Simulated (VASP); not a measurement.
# The band structure of MoSe₂, by element

MoSe₂ in the hexagonal space group P6₃/mmc, a = 3.275 Å and c = 12.697 Å. Computed with TB-mBJ in VASP (8 × 8 × 2 k-points). The size of the dots shows how much of each state lies on each element, as shares of the weight projected on atoms.

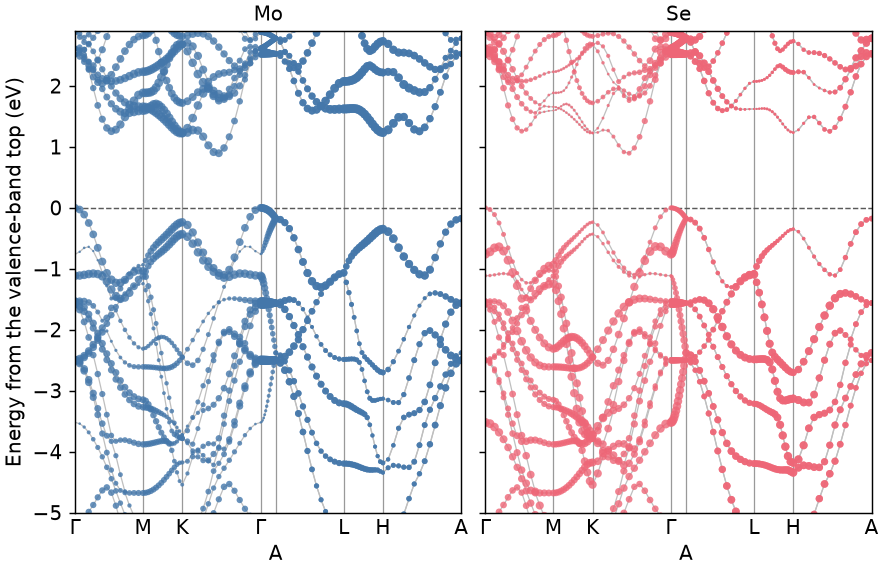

At the valence-band top, at Γ, 71 % of the weight lies on Mo and 29 % on Se. At the conduction-band bottom, between K and Γ (about 47 % of the way from K), 73 % of the weight lies on Mo and 27 % on Se. On the lines shown, the highest filled state is at Γ, the lowest empty one between K and Γ (about 47 % of the way from K). The gap between them is 0.90 eV and indirect; the smallest vertical gap is 1.46 eV, at K. Spin–orbit coupling isn't included.

Measured cost: 3.3 min on 4 MPI ranks of Intel Xeon Platinum 8488C (Sapphire Rapids), shared host (VASP, SCF and bands, TB-mBJ, MoSe2, 6 atoms, k-mesh 8×8×2, cutoff 400 eV).
